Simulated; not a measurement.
# H_Al in AlH₃: formation energy and charge states

H on an Al site (H_Al) in AlH₃ (Fd3̄m), in a supercell of 64 atoms, by PBEsol. Zero on the horizontal axis is the valence edge.

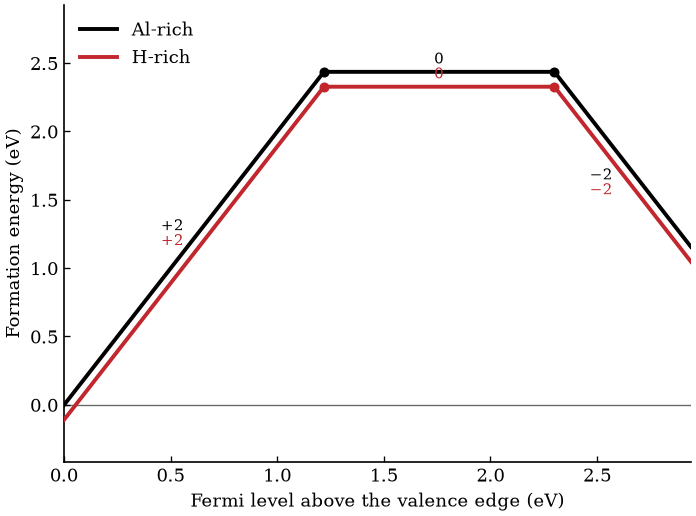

As the Fermi level rises through the gap, the lowest state goes +2 → 0 → −2. The transition levels are ε(+2/0) = 1.22 eV and ε(0/−2) = 2.30 eV, counted from the valence edge. +1 is never the lowest state: the defect goes from +2 straight to 0, which is called negative-U behaviour. −1 is never the lowest state: the defect goes from 0 straight to −2, which is called negative-U behaviour. Going from Al-rich to H-rich conditions lowers all formation energies by 0.11 eV and leaves the transition levels where they are. Under Al-rich and H-rich conditions the energy falls below zero for some positions of the Fermi level, where the crystal would take up the defect by itself. Compounds other than the host aren't considered in these limits. Charge states from +2 to −2 were run. Charged states carry corrections for the periodic images and the potential's zero, of up to 1.32 eV. The gap of 2.94 eV is that of PBEsol, which is as a rule too small; with a hybrid functional levels can move by several tenths of an eV too. The host's structure is taken as given; whether AlH₃ has it at room conditions isn't tested.

Unless a measurement is named, the values are calculated.

Measured cost of this study's runs, whether or not they are used above, all on 4 threads of Arm Neoverse V2, shared host:

| run | level | formula | atoms | charge | k-mesh | cutoff | runs | wall time |
| --- | --- | --- | --- | --- | --- | --- | --- | --- |
| relaxation of atoms | PBEsol | Al15H49 | 64 | -2 to +2 | 1×1×1 | 420 eV | 3 | 22 to 91 s each |
| relaxation of atoms | PBEsol, spin-polarised | Al15H49 | 64 | -1 to +1 | 1×1×1 | 420 eV | 3 | 93 s to 2.5 min each |
| relaxation of atoms | PBEsol | AlH3 | 64 | 0 | 1×1×1 | 420 eV | 1 | 4.3 s |
| SCF and bands | PBEsol | AlH3 | 16 | 0 | 6×6×6 | 420 eV | 2 | 6.4 to 6.6 s each |
| SCF, from a saved state | PBEsol | Al15H49 | 64 | -2 to +2 | 2×2×2 | 420 eV | 7 | 11 to 17 s each |
| SCF and fields at the nuclei, from a saved state | PBEsol, spin-polarised | Al15H49 | 64 | -1 to +1 | 2×2×2 | 420 eV | 3 | 35 to 38 s each |
| SCF | PBEsol | AlH3 | 64 | 0 | 2×2×2 | 420 eV | 1 | 4.8 s |
| place-levels (post-processing) | PBEsol | Al15H49 | 64 | 0 | – | – | 1 | 0.55 s |

Each time is that of one step. Some steps read the files of earlier runs, which need not all be listed here.
